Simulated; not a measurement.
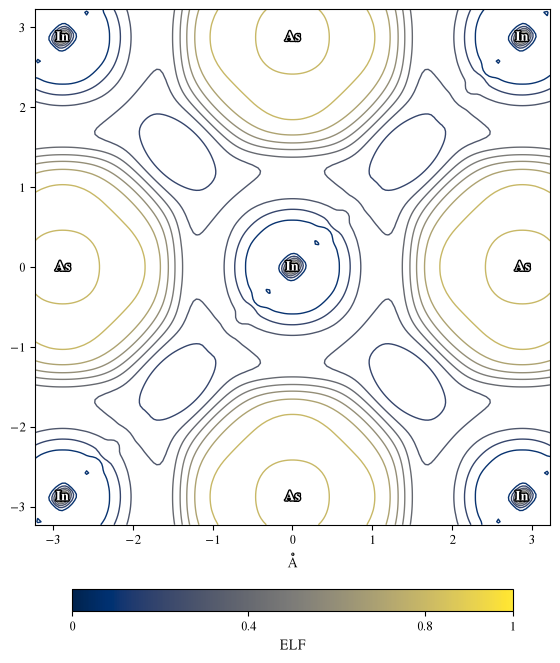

Figure. InAs. ELF on the (001) plane of the conventional cell.

Space group Fm-3m; a structure from a database of computed crystals, not necessarily the ambient phase.

The calculation used Kohn-Sham DFT of a periodic cell, PBE, all-electron PAW datasets made for the crystal.

Core electrons are frozen (PAW), and the valence fields are smoothed inside the atomic spheres.

> Describe what can be read from this map.

- The plane passes through In and As nuclei.
- In–As (2.88 Å): the ELF is about 0.45 at the midpoint and 0.35 at its lowest between the atoms.
- The features right at In lie inside the PAW spheres, where the map follows smoothed inner orbitals and isn't to be read closely.

Cost: the run behind this (2 atoms in its input) needed 4.6 s of wall time on one thread of Arm Neoverse V2, with a peak memory of 0.43 GiB. The host was shared with other jobs. The program was a development build.
